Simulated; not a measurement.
**Ta$_{8}$O$_{19}$F: geometry relaxation (part 1 of 4)**

- system: Ta$_{8}$O$_{19}$F (defect cell, 28 atoms in the cell)
- method: DFT PBEsol, scalar-relativistic, plane waves, PAW, spin-polarised

The structure derives from a Materials Project entry. It belongs to a series of runs on one base structure; here: F on a O site (n), charge +0, atoms relaxed at the host's cell. Figures and captions count atoms from 1; the log counts them from 0 in places.

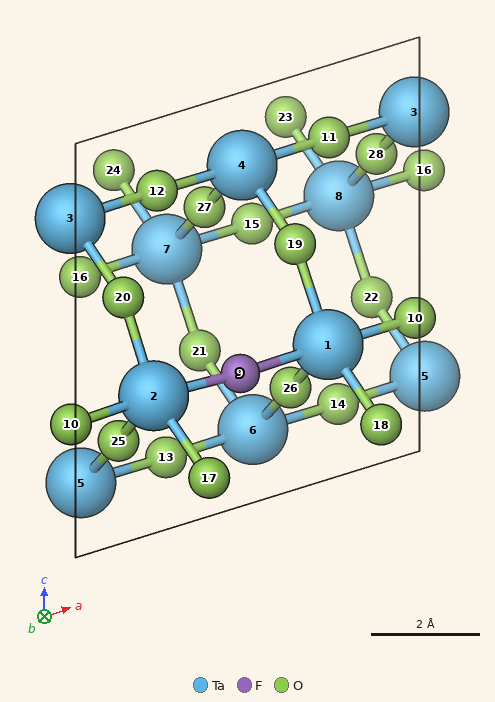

Figure 1. The structure as given in the input (ball-and-stick view of the cell of the calculation, along the b axis; atoms are numbered from 1 in the order of the input). An atom can appear more than once, as a periodic image. Near neighbours in the periodic cell (some may lie outside the picture): Ta has 1 F at 1.88 to 2.00 Å and 5 O at 1.88 to 2.21 Å; Ta has 6 O at 1.90 to 2.20 Å; F has 2 Ta at 1.88 to 2.00 Å; O has 2 Ta at 1.88 to 1.93 Å; O has 3 Ta at 1.92 to 2.21 Å.

Input:
```yaml
crystal:
  lattice:
    - [0.0, -7.7196492013, 0.0]
    - [1.8645332644, -3.8598246007, -6.5173206419]
    - [7.6787604984, -3.8598246007, -0.0547782483]
  atoms:
    - { symbol: Ta, position: [0.7345401107, 0.208004921, 0.3255221592], spin: 0.333 }
    - { symbol: Ta, position: [0.2272677459, 0.2105107069, 0.3325432486], spin: 0.333 }
    - { symbol: Ta, position: [0.9844859462, 0.207845266, 0.8231828415] }
    - { symbol: Ta, position: [0.4844859462, 0.207845266, 0.8231828415] }
    - { symbol: Ta, position: [0.0155140538, 0.792154734, 0.1768171585] }
    - { symbol: Ta, position: [0.5155140538, 0.792154734, 0.1768171585] }
    - { symbol: Ta, position: [0.2655140538, 0.792154734, 0.6768171585] }
    - { symbol: Ta, position: [0.7655140538, 0.792154734, 0.6768171585] }
    - { symbol: F, position: [0.4792599982, 0.2041004136, 0.3214425594], spin: 0.333 }
    - { symbol: O, position: [0.986898227, 0.2009309452, 0.3252726008] }
    - { symbol: O, position: [0.736898227, 0.2009309452, 0.8252726008] }
    - { symbol: O, position: [0.236898227, 0.2009309452, 0.8252726008] }
    - { symbol: O, position: [0.263101773, 0.7990690548, 0.1747273992] }
    - { symbol: O, position: [0.763101773, 0.7990690548, 0.1747273992] }
    - { symbol: O, position: [0.513101773, 0.7990690548, 0.6747273992] }
    - { symbol: O, position: [0.013101773, 0.7990690548, 0.6747273992] }
    - { symbol: O, position: [0.3887719077, 0.1297051772, 0.0927510074] }
    - { symbol: O, position: [0.8887719077, 0.1297051772, 0.0927510074] }
    - { symbol: O, position: [0.6387719077, 0.1297051772, 0.5927510074] }
    - { symbol: O, position: [0.1387719077, 0.1297051772, 0.5927510074] }
    - { symbol: O, position: [0.3612280923, 0.8702948228, 0.4072489926] }
    - { symbol: O, position: [0.8612280923, 0.8702948228, 0.4072489926] }
    - { symbol: O, position: [0.6112280923, 0.8702948228, 0.9072489926] }
    - { symbol: O, position: [0.1112280923, 0.8702948228, 0.9072489926] }
    - { symbol: O, position: [0.125, 0.5, 0.25] }
    - { symbol: O, position: [0.625, 0.5, 0.25] }
    - { symbol: O, position: [0.375, 0.5, 0.75] }
    - { symbol: O, position: [0.875, 0.5, 0.75] }
  host:
    lattice:
      - [3.8393802492, 0.0, -0.0273891241]
      - [0.0, 3.8598246007, 0.0]
      - [-1.8645332644, 0.0, 6.5173206419]
    atoms:
      - { symbol: Ta, position: [0.646365683, 0.0, 0.792154734] }
      - { symbol: Ta, position: [0.353634317, 0.0, 0.207845266] }
      - { symbol: O, position: [0.6505452015, 0.5, 0.7990690548] }
      - { symbol: O, position: [0.3494547985, 0.5, 0.2009309452] }
      - { symbol: O, position: [0.1855020149, 0.0, 0.8702948228] }
      - { symbol: O, position: [0.8144979851, 0.0, 0.1297051772] }
      - { symbol: O, position: [0.5, 0.0, 0.5] }
basis:
  ecutwfc: 420
  xc_grid: 2
kpoints:
  mp_grid: { grid: [2, 2, 2], shift: [0.0, 0.0, 0.0] }
hamiltonian:
  xc: pbesol
scf:
  occupations: { method: gaussian, width: 0.01 }
output:
  forces: true
  stress: false
  eigenvalues: true
  populations: true
  charged_corrections: { defect_position: [0.48689823, 0.20093095, 0.3252726] }
  write_density: true
  write_potential: true
  elf: true
  volumetric_format: npy
magnetization:
  spin_polarized: true
relax:
  adjacent_minimum: "off"
  f_tol: 0.025
  max_steps: 45
```

Command:
```bash
dft run input.yaml --threads 4 --pin off --max-ram 10240MiB --backend cpu --events-out ev --progress --plain --runs-dir out
```

What the program printed:
```
Engine: dft, aarch64-unknown-linux-gnu
Pseudopotentials: kind: paw
Pseudopotential: Ta, paw, valence charge 13, recommended cutoff 420 eV (normal), Ta.paw
Pseudopotential: F, paw, valence charge 7, recommended cutoff 420 eV (normal), F.paw
Pseudopotential: O, paw, valence charge 6, recommended cutoff 420 eV (normal), O.paw
Functional definition: PBEsol
  exchange = pbesol_x
  correlation = pbesol_c
Crystal: 28 atoms, lattice volume = 385.541 Å³
Basis set: ecut = 420 eV, 7557 PW (Γ), exchange–correlation on 108×108×120 points (8 copies of the dense FFT grid, shifted against one another)
Bands: 141, of which v1, the nominal top of the filled ones, is band 113 counted from 1 (112 counted from 0)
Symmetry: 1 space group operations
Space group: P1 (ITA 1), of the structure as read, at distance tolerance 7.3e-5 Å
Magnetic group: BNS 1.1 (UNI 1), of the structure as read, at distance tolerance 7.3e-5 Å
k-points: 8
Non-local potential: Ta, projectors of the file, l = 0: 3, l = 1: 2, l = 2: 2, l = 3: 1
Non-local potential: F, projectors of the file, l = 0: 2, l = 1: 2, l = 2: 1
Non-local potential: O, projectors of the file, l = 0: 2, l = 1: 2, l = 2: 1
PAW form: soft (Blöchl's): semilocal exchange-correlation on the pseudo side does not see the compensation charge
PAW frozen core: Ta, regenerated for the run's functional, and the local potential with it (the file was generated under x = pbe(κ = 0.804, μ = 0.2195149727645171), c = pbe(β = 0.06672455060314922))
PAW frozen core: F, regenerated for the run's functional, and the local potential with it (the file was generated under x = pbe(κ = 0.804, μ = 0.2195149727645171), c = pbe(β = 0.06672455060314922))
PAW frozen core: O, regenerated for the run's functional, and the local potential with it (the file was generated under x = pbe(κ = 0.804, μ = 0.2195149727645171), c = pbe(β = 0.06672455060314922))
PAW one-centre angular grid: Ta, 590 points (default); XC on 64 Gauss nodes
PAW one-centre angular grid: F, 110 points (default); XC on 64 Gauss nodes
PAW one-centre angular grid: O, 110 points (default); XC on 64 Gauss nodes
Initial density: superposition of atomic densities (chi_scale 0.1, normalization cell, long waves kept (reshape's long-wave potential 0.15 eV rms))
Starting moments: Σ|m| = 0.999 μB on 3 of 28 sites
Initial wavefunctions: pseudopotential atomic-orbital guess
Functional: x = pbesol(κ = 0.804, μ = 0.12345679012345678), c = pbesol(β = 0.046)
SCF iter   1: F=—  HF=-89947.326498 eV  |F-HF|=—  |Δ(HF+E_count)|=         —  Δρ=5.07e-2 (↑5.07e-2 ↓4.36e-2)  dr2=4.01e1  dr2_m=1.30e-1  M=0.141 μB ∫|m|=0.361 μB  β_m=0.30  ethr=3.10e-3  ⟨swp⟩=6.0  Hψ=8313  notcnv=0  defer=226
Mixer restart at iter 1: flushing history
preconditioner: auto → Kerker (q_TF=auto, 2.494 Å⁻¹)  [metal: Δε(μ)=0.007 eV  Ē_g=11.853 eV  σ=0.010 eV  W_gap=0.39  n_scr=102 (ndim 8)  ℏωp=24.0 eV  f_vac=0.087  D(μ)=20.11/eV (n_scr^D=192)]
spin=Collinear: Kerker preconditioning applied to the charge; magnetization (m = ρ↑ − ρ↓) channel mixes plain (no charge-response kernel on spin).
SCF iter   2: F=—  HF=-89941.072697 eV  |F-HF|=—  |Δ(HF+E_count)|=    6.25e0  Δρ=2.76e-2 (↑2.76e-2 ↓2.37e-2)  dr2=1.64e1  dr2_m=7.48e-2  M=0.217 μB ∫|m|=0.393 μB  β_m=0.46  ethr=3.10e-3  ⟨swp⟩=2.2  Hψ=4018  notcnv=0  defer=343
preconditioner: auto → Resta (q_TF=auto, 2.494 Å⁻¹)  ε∞=5.2  [insulator: Δε(μ)=0.016 eV  Ē_g=11.669 eV  σ=0.010 eV  W_gap=0.74  n_scr=102 (ndim 8)  ℏωp=24.0 eV  f_vac=0.089  D(μ)=9.96/eV (n_scr^D=58)  ε∞_Penn≈5.2]
spin=Collinear: Resta preconditioning applied to the charge; magnetization (m = ρ↑ − ρ↓) channel mixes plain (no charge-response kernel on spin).
SCF iter   3: F=—  HF=-89937.335089 eV  |F-HF|=—  |Δ(HF+E_count)|=    3.74e0  Δρ=1.16e-2 (↑1.09e-2 ↓1.16e-2)  dr2=3.14e0  dr2_m=1.44e-2  M=0.000 μB ∫|m|=0.183 μB  β_m=0.67  ethr=3.10e-3  ⟨swp⟩=3.2  Hψ=4060  notcnv=0  defer=352
SCF iter   4: F=—  HF=-89937.200154 eV  |F-HF|=—  |Δ(HF+E_count)|=   1.35e-1  Δρ=4.47e-3 (↑4.16e-3 ↓4.47e-3)  dr2=3.63e-1  dr2_m=5.86e-4  M=-0.005 μB ∫|m|=0.059 μB  β_m=0.71  ethr=1.39e-3  ⟨swp⟩=3.0  Hψ=4153  notcnv=0  defer=360
SCF iter   5: F=—  HF=-89937.204523 eV  |F-HF|=—  |Δ(HF+E_count)|=   4.37e-3  Δρ=2.72e-3 (↑2.72e-3 ↓2.65e-3)  dr2=1.56e-1  dr2_m=2.69e-4  M=0.015 μB ∫|m|=0.044 μB  β_m=0.71  ethr=1.61e-4  ⟨swp⟩=2.8  Hψ=3676  notcnv=0  defer=368
SCF iter   6: F=—  HF=-89937.215393 eV  |F-HF|=—  |Δ(HF+E_count)|=         —  Δρ=1.18e-3 (↑1.18e-3 ↓1.16e-3)  dr2=4.70e-2  dr2_m=1.30e-5  M=0.022 μB ∫|m|=0.029 μB  β_m=0.71  ethr=6.92e-5  ⟨swp⟩=2.0  Hψ=3632  notcnv=0  defer=368
Mixer restart at iter 6: flushing history
SCF iter   7: F=—  HF=-89937.230282 eV  |F-HF|=—  |Δ(HF+E_count)|=   1.49e-2  Δρ=1.75e-3 (↑1.75e-3 ↓1.02e-3)  dr2=3.42e-2  dr2_m=3.55e-3  M=0.232 μB ∫|m|=0.244 μB  β_m=0.60  ethr=2.09e-5  ⟨swp⟩=3.0  Hψ=3635  notcnv=0  defer=368
SCF iter   8: F=—  HF=-89937.230247 eV  |F-HF|=—  |Δ(HF+E_count)|=   3.49e-5  Δρ=5.07e-4 (↑5.07e-4 ↓4.44e-4)  dr2=4.24e-3  dr2_m=4.41e-4  M=0.192 μB ∫|m|=0.213 μB  β_m=0.71  ethr=1.52e-5  ⟨swp⟩=2.0  Hψ=2868  notcnv=0  defer=368
SCF iter   9: F=—  HF=-89937.237569 eV  |F-HF|=—  |Δ(HF+E_count)|=   7.32e-3  Δρ=4.40e-4 (↑3.32e-4 ↓4.40e-4)  dr2=2.32e-3  dr2_m=7.78e-5  M=0.250 μB ∫|m|=0.302 μB  β_m=0.68  ethr=1.88e-6  ⟨swp⟩=2.0  Hψ=3484  notcnv=0  defer=368
SCF iter  10: F=—  HF=-89937.239243 eV  |F-HF|=—  |Δ(HF+E_count)|=   1.67e-3  Δρ=1.93e-4 (↑1.93e-4 ↓1.44e-4)  dr2=2.39e-4  dr2_m=5.94e-5  M=0.250 μB ∫|m|=0.322 μB  β_m=0.68  ethr=1.03e-6  ⟨swp⟩=2.0  Hψ=3595  notcnv=0  defer=368
SCF iter  11: F=—  HF=-89937.239427 eV  |F-HF|=—  |Δ(HF+E_count)|=   1.84e-4  Δρ=9.29e-5 (↑9.29e-5 ↓7.51e-5)  dr2=7.00e-5  dr2_m=1.59e-5  M=0.250 μB ∫|m|=0.324 μB  β_m=0.84  ethr=1.06e-7  ⟨swp⟩=2.0  Hψ=3295  notcnv=0  defer=368
SCF iter  12: F=—  HF=-89937.239512 eV  |F-HF|=—  |Δ(HF+E_count)|=   8.50e-5  Δρ=5.31e-5 (↑5.31e-5 ↓5.16e-5)  dr2=3.63e-5  dr2_m=1.44e-6  M=0.250 μB ∫|m|=0.323 μB  β_m=0.72  ethr=3.11e-8  ⟨swp⟩=2.0  Hψ=3544  notcnv=0  defer=368
SCF iter  13: F=—  HF=-89937.239521 eV  |F-HF|=—  |Δ(HF+E_count)|=   8.66e-6  Δρ=1.28e-5 (↑1.20e-5 ↓1.28e-5)  dr2=1.49e-6  dr2_m=3.02e-7  M=0.250 μB ∫|m|=0.323 μB  β_m=0.81  ethr=1.61e-8  ⟨swp⟩=2.0  Hψ=3536  notcnv=0  defer=368
SCF iter  14: F=—  HF=-89937.239523 eV  |F-HF|=—  |Δ(HF+E_count)|=   2.85e-6  Δρ=8.11e-6 (↑8.11e-6 ↓6.79e-6)  dr2=5.63e-7  dr2_m=4.84e-8  M=0.250 μB ∫|m|=0.322 μB  β_m=0.76  ethr=6.62e-10  ⟨swp⟩=16.5  Hψ=19896  notcnv=0
SCF iter  15: F=-89937.239524 eV  HF=-89937.239524 eV  |F-HF|=2.18e-8  |Δ(HF+E_count)|=   4.65e-7  Δρ=2.89e-6 (↑2.89e-6 ↓2.22e-6)  dr2=1.27e-7  dr2_m=4.03e-9  M=0.250 μB ∫|m|=0.322 μB  ethr=2.50e-10  ⟨swp⟩=10.8  Hψ=14623  notcnv=0
SCF 1 converged in 15 iterations: F = -89937.239524 eV  dr2 = 1.27e-7
  greatest PAW one-centre occupation: 1.000 electrons in one spin orbital (limit 2), on the Ta atom at site 0 (counted from 0), in its partial waves of l = 0
relax step   1: F+E_penalty+E_count = -89937.23952393 eV  Δ(F+E_penalty+E_count) = +0.000e0 eV  max|allowed force component| = 5.300e0 eV/Å  Δτ_max = 0.0000 Å  (15 SCF iters, dr2 threshold 1.56e-5 eV, accepted)
Initial density: handed on by an earlier stage of this run
Starting moments: Σ|m| = 0.999 μB on 3 of 28 sites; this step starts from the density that it was given
Initial wavefunctions: those handed on with the density
iter 1 solved again at ethr=5.45e-5 eV; its pass at ethr=3.10e-3 eV (dr2=1.23e-1 eV) is discarded
SCF iter   1: F=—  HF=-89937.831329 eV  |F-HF|=—  |Δ(HF+E_count)|=         —  Δρ=3.90e-3 (↑3.80e-3 ↓3.90e-3)  dr2=1.23e-1  dr2_m=3.38e-3  M=0.153 μB ∫|m|=0.226 μB  β_m=0.65  ethr=5.45e-5  ⟨swp⟩=2.0  Hψ=7634  notcnv=0  defer=354
preconditioner: auto → none  [metal: Δε(μ)=0.004 eV  Ē_g=11.542 eV  σ=0.010 eV  W_gap=0.22  n_scr=72 (ndim 8)  ℏωp=23.8 eV  f_vac=0.159  D(μ)=13.84/eV (n_scr^D=118)]
SCF iter   2: F=—  HF=-89937.810907 eV  |F-HF|=—  |Δ(HF+E_count)|=   2.04e-2  Δρ=2.40e-3 (↑2.35e-3 ↓2.40e-3)  dr2=8.86e-2  dr2_m=5.14e-4  M=0.172 μB ∫|m|=0.231 μB  β_m=0.39  ethr=5.45e-5  ⟨swp⟩=3.0  Hψ=4984  notcnv=0  defer=354
SCF iter   3: F=—  HF=-89937.799561 eV  |F-HF|=—  |Δ(HF+E_count)|=   1.13e-2  Δρ=1.33e-3 (↑1.24e-3 ↓1.33e-3)  dr2=1.40e-2  dr2_m=4.65e-4  M=0.183 μB ∫|m|=0.241 μB  β_m=0.39  ethr=3.94e-5  ⟨swp⟩=2.8  Hψ=3889  notcnv=0  defer=354
SCF iter   4: F=—  HF=-89937.800494 eV  |F-HF|=—  |Δ(HF+E_count)|=   9.33e-4  Δρ=5.30e-4 (↑4.86e-4 ↓5.30e-4)  dr2=1.79e-3  dr2_m=1.91e-4  M=0.149 μB ∫|m|=0.206 μB  β_m=0.40  ethr=6.21e-6  ⟨swp⟩=2.0  Hψ=3690  notcnv=0  defer=354
SCF iter   5: F=—  HF=-89937.801276 eV  |F-HF|=—  |Δ(HF+E_count)|=   7.82e-4  Δρ=3.20e-4 (↑3.20e-4 ↓3.13e-4)  dr2=2.15e-3  dr2_m=1.23e-4  M=0.219 μB ∫|m|=0.270 μB  β_m=0.40  ethr=7.94e-7  ⟨swp⟩=2.0  Hψ=3320  notcnv=0  defer=354
SCF iter   6: F=—  HF=-89937.801414 eV  |F-HF|=—  |Δ(HF+E_count)|=   1.38e-4  Δρ=1.44e-4 (↑1.31e-4 ↓1.44e-4)  dr2=2.23e-4  dr2_m=1.33e-5  M=0.170 μB ∫|m|=0.222 μB  β_m=0.36  ethr=7.94e-7  ⟨swp⟩=2.0  Hψ=2348  notcnv=0  defer=354
SCF iter   7: F=—  HF=-89937.801566 eV  |F-HF|=—  |Δ(HF+E_count)|=   1.52e-4  Δρ=6.92e-5 (↑6.71e-5 ↓6.92e-5)  dr2=3.77e-5  dr2_m=3.95e-6  M=0.181 μB ∫|m|=0.232 μB  β_m=0.39  ethr=9.93e-8  ⟨swp⟩=2.0  Hψ=3384  notcnv=0  defer=354
SCF iter   8: F=—  HF=-89937.801676 eV  |F-HF|=—  |Δ(HF+E_count)|=   1.10e-4  Δρ=3.49e-5 (↑3.49e-5 ↓3.30e-5)  dr2=1.14e-5  dr2_m=8.80e-7  M=0.180 μB ∫|m|=0.232 μB  β_m=0.43  ethr=1.67e-8  ⟨swp⟩=2.3  Hψ=3815  notcnv=0  defer=354
iter 9 did not close the SCF: its close was put off for a magnetic moment that had not settled (scf_convergence_deferred on its scf_iter line)
SCF iter   9: F=-89937.801689 eV  HF=-89937.801724 eV  |F-HF|=3.52e-5  |Δ(HF+E_count)|=   4.80e-5  Δρ=4.95e-5 (↑4.95e-5 ↓3.92e-5)  dr2=4.29e-5  dr2_m=2.45e-6  M=0.186 μB ∫|m|=0.237 μB  β_m=0.48  ethr=5.06e-9  ⟨swp⟩=16.6  Hψ=20311  notcnv=0
iter 10 did not close the SCF: its close was put off for a magnetic moment that had not settled (scf_convergence_deferred on its scf_iter line)
SCF iter  10: F=-89937.801712 eV  HF=-89937.801719 eV  |F-HF|=7.13e-6  |Δ(HF+E_count)|=   4.44e-6  Δρ=2.46e-5 (↑2.46e-5 ↓1.95e-5)  dr2=8.97e-6  dr2_m=7.03e-7  M=0.184 μB ∫|m|=0.235 μB  β_m=0.47  ethr=5.06e-9  ⟨swp⟩=9.1  Hψ=16789  notcnv=0
SCF iter  11: F=-89937.801717 eV  HF=-89937.801719 eV  |F-HF|=1.11e-6  |Δ(HF+E_count)|=   9.43e-7  Δρ=1.07e-5 (↑1.07e-5 ↓9.00e-6)  dr2=1.48e-6  dr2_m=1.85e-7  M=0.182 μB ∫|m|=0.234 μB  ethr=3.99e-9  ⟨swp⟩=9.1  Hψ=15499  notcnv=0
SCF 2 converged in 11 iterations: F = -89937.801717 eV  dr2 = 1.48e-6
[... from here on the iterations of each SCF are left out, up to the last one ...]
relax step   2: F+E_penalty+E_count = -89937.80171743 eV  Δ(F+E_penalty+E_count) = -5.622e-1 eV  max|allowed force component| = 6.524e-1 eV/Å  Δτ_max = 0.0865 Å  (11 SCF iters, dr2 threshold 1.00e-4 eV, accepted)
preconditioner: auto → none  [metal: Δε(μ)=0.000 eV  Ē_g=11.736 eV  σ=0.010 eV  W_gap=0.01  n_scr=76 (ndim 8)  ℏωp=24.0 eV  f_vac=0.158  D(μ)=14.11/eV (n_scr^D=120)]
SCF 3 converged in 12 iterations: F = -89937.837148 eV  dr2 = 2.44e-7
relax step   3: F+E_penalty+E_count = -89937.83714782 eV  Δ(F+E_penalty+E_count) = -3.543e-2 eV  max|allowed force component| = 4.003e-1 eV/Å  Δτ_max = 0.0377 Å  (12 SCF iters, dr2 threshold 2.66e-5 eV, accepted)
preconditioner: auto → Resta (q_TF=auto, 2.494 Å⁻¹)  ε∞=5.2  [insulator: Δε(μ)=0.011 eV  Ē_g=11.719 eV  σ=0.010 eV  W_gap=0.58  n_scr=102 (ndim 8)  ℏωp=24.0 eV  f_vac=0.158  D(μ)=10.17/eV (n_scr^D=64)  ε∞_Penn≈5.2]
spin=Collinear: Resta preconditioning applied to the charge; magnetization (m = ρ↑ − ρ↓) channel mixes plain (no charge-response kernel on spin).
WARN: the starting moments were not kept: the SCF closed with an absolute magnetisation of 1.4e-3 μB, where they sum to 0.999 μB in size (3 sites). That is at most 0.1 of that sum. Measured as dr2_m measures the in/out step, that magnetisation stands 7.2e-8 eV from none, at or under the dr2_threshold of 1.0e-5 eV: it is no larger than a step whose dr2_m would equal this threshold. The system may hold no moment; this SCF shows only that its start led to no more than that. This SCF took its magnetisation from the state that an earlier stage of the run handed on, and the starting moments (crystal.atoms[].spin, magnetization.per_species, magnetization.initial_magnetization, or on a non-collinear deck that types none of these the spinor_matrix: blocks that start its atoms; where the total moment is fixed, keep their sum and leave initial_magnetization as it is) reach it only through that state. Under a hybrid functional, moments that its semilocal warm-up loses can be held through it (magnetization.spin_locking: {lock_spins: true, release_at_the_exchange_loop: true}, refused in a deck that types no crystal.atoms[].spin or magnetization.per_species, and beside md: or magnetic_configurations:, beside output.atomic_orbital_hamiltonian at one k-point under exchange of full range, and beside output.current_voltage). To try another start, change the starting moments or, where the run itself opened from a saved state (the deck's checkpoint.read, a session's seed or a resume), run it without that state.
SCF 4 converged in 11 iterations: F = -89937.851667 eV  dr2 = 3.54e-7
relax step   4: F+E_penalty+E_count = -89937.85166698 eV  Δ(F+E_penalty+E_count) = -1.452e-2 eV  max|allowed force component| = 1.217e-1 eV/Å  Δτ_max = 0.0789 Å  (11 SCF iters, dr2 threshold 1.00e-5 eV, accepted)
preconditioner: auto → Resta (q_TF=auto, 2.494 Å⁻¹)  ε∞=5.2  [insulator: Δε(μ)=0.026 eV  Ē_g=11.723 eV  σ=0.010 eV  W_gap=0.93  n_scr=102 (ndim 8)  ℏωp=24.0 eV  f_vac=0.158  D(μ)=5.10/eV (n_scr^D=20)  ε∞_Penn≈5.2]
spin=Collinear: Resta preconditioning applied to the charge; magnetization (m = ρ↑ − ρ↓) channel mixes plain (no charge-response kernel on spin).
the starting moments were not kept: the SCF closed with an absolute magnetisation of 1.1e-4 μB, where they sum to 0.999 μB in size (3 sites). That is at most 0.1 of that sum. Measured as dr2_m measures the in/out step, that magnetisation stands 4.7e-10 eV from none, at or under the dr2_threshold of 1.4e-6 eV: it is no larger than a step whose dr2_m would equal this threshold.
SCF 5 converged in 8 iterations: F = -89937.856478 eV  dr2 = 4.09e-7
  greatest PAW one-centre occupation: 1.000 electrons in one spin orbital (limit 2), on the Ta atom at site 1 (counted from 0), in its partial waves of l = 0
relax step   5: F+E_penalty+E_count = -89937.85647776 eV  Δ(F+E_penalty+E_count) = -4.811e-3 eV  max|allowed force component| = 4.709e-2 eV/Å  Δτ_max = 0.0344 Å  (8 SCF iters, dr2 threshold 1.37e-6 eV, accepted)
```

Run time: the PBEsol relaxation behind this (28 atoms in its input) took 3.5 min (wall time) on 4 threads of Arm Neoverse V1, with a peak memory of 1.8 GiB. The machine was shared with other jobs. The program was a development build.
